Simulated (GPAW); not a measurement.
Consider LiAl3 (Pm-3m).

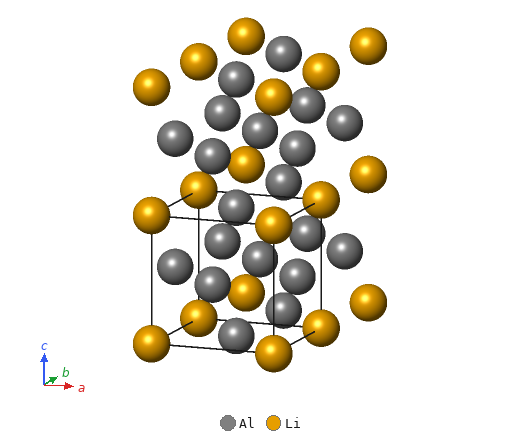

The structure (aluminium grey, lithium orange). 1×2×2 cells are drawn. Some periodic images of atoms are drawn too.

```xyz
4
Lattice="3.9958 0.0000 0.0000 0.0000 3.9958 0.0000 0.0000 0.0000 3.9958" Properties=species:S:1:pos:R:3 pbc="T T T"
Al    0.0000    1.9979    1.9979
Al    1.9979    0.0000    1.9979
Al    1.9979    1.9979    0.0000
Li    0.0000    0.0000    0.0000
```

Absorber: atom 4, with 12 Al at 2.83 Å (cuboctahedral, site symmetry m-3m). Method: GPAW, LDA, excited-electron core hole (neutral cell), 8-atom cell with 5.7 Å between holes, 8×8×8 k points, dipole transitions, Gaussian full width 0.9 eV up to 4 eV, rising linearly to 3.5 eV at 25 eV.

Where do the maxima of the Li K edge fall?

Main maxima up to 24 eV above the zero (height): 1.2 eV (0.83), 6.3 eV (1.74) and 13.7 eV (1.34). A K edge sees empty p states on the absorber. The total-energy difference is 56.80 eV. One term is added: -3.34 eV, since the hole is spin-paired here and a spin-polarised one costs that much less in the free atom (computed apart). The photon energy is then 53.46 eV. The tabulated edge of the element is 54.7 eV. The functional leaves an error in such absolute values: in the free atom LDA prices this hole 1.0 eV below PBE (computed apart), and PBE is itself good to a few eV.

The Li K spectrum (energy from the lowest empty level; intensity scaled to a mean of 1 over the first 20 eV):

```
E (eV)  intensity
  -2.0       0.00
  -0.5       0.11
   1.0       0.82
   2.5       0.80
   4.0       0.97
   5.5       1.46
   7.0       1.57
   8.5       1.14
  10.0       0.89
  11.5       0.93
  13.0       1.26
  14.5       1.24
  16.0       0.90
  17.5       0.67
  19.0       0.50
  20.5       0.34
  22.0       0.31
  23.5       0.33
  25.0       0.32
  26.5       0.30
  28.0       0.30
  29.5       0.40
```

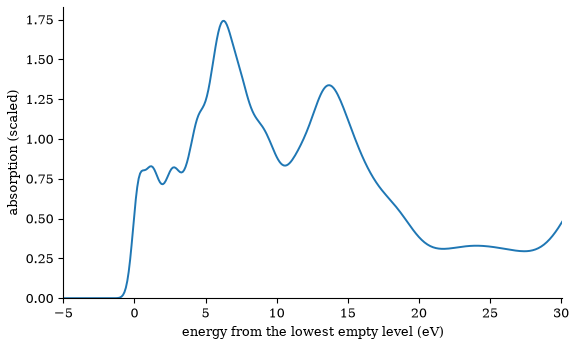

The Li K edge.

The holes are only 5.7 Å apart, so the shape is probably not converged with cell size; no larger cell was run here. Lifetime broadening is put in by hand, and intensities beyond about 20 eV depend on it and on the partial waves; weight that the partial waves miss at high energy is lost. The structure is a computed Materials Project entry and may be a hypothetical form.

Run times and hardware (GPAW, LDA, LiAl3, k-mesh 6×6×6, cutoff 500 eV), all on 4 MPI ranks of Intel Xeon Platinum 8488C (Sapphire Rapids), shared host:

| run | atoms | spectrum's k-mesh | empty bands | core hole | wall time |
| --- | --- | --- | --- | --- | --- |
| SCF | 4 | – | – | – | 4.2 s |
| core-level spectrum | 8 | 8×8×8 | 79 | XCH | 32 s |

[Banner, clock and machine lines of the logs are left out without a mark of their own.]

[Logs are printed without paths, hosts, clocks, repeated set-up lines and the standing remarks that a program may print on its own settings, such as how far it seeks lower states.]

[Hosts, paths, dates, database ids (printed as entryN), source tags and the programs' standing remarks are cut or masked in the printed files.]

[Lists of maxima count a maximum above −3 eV only where it reaches 4 % of the highest in the window and stands out from its surroundings by 2 % of it (1.5 % where it reaches 55 %); shoulders and weaker maxima are passed over, and of the rest the first, up to two pre-edge ones and the few strongest are named.]
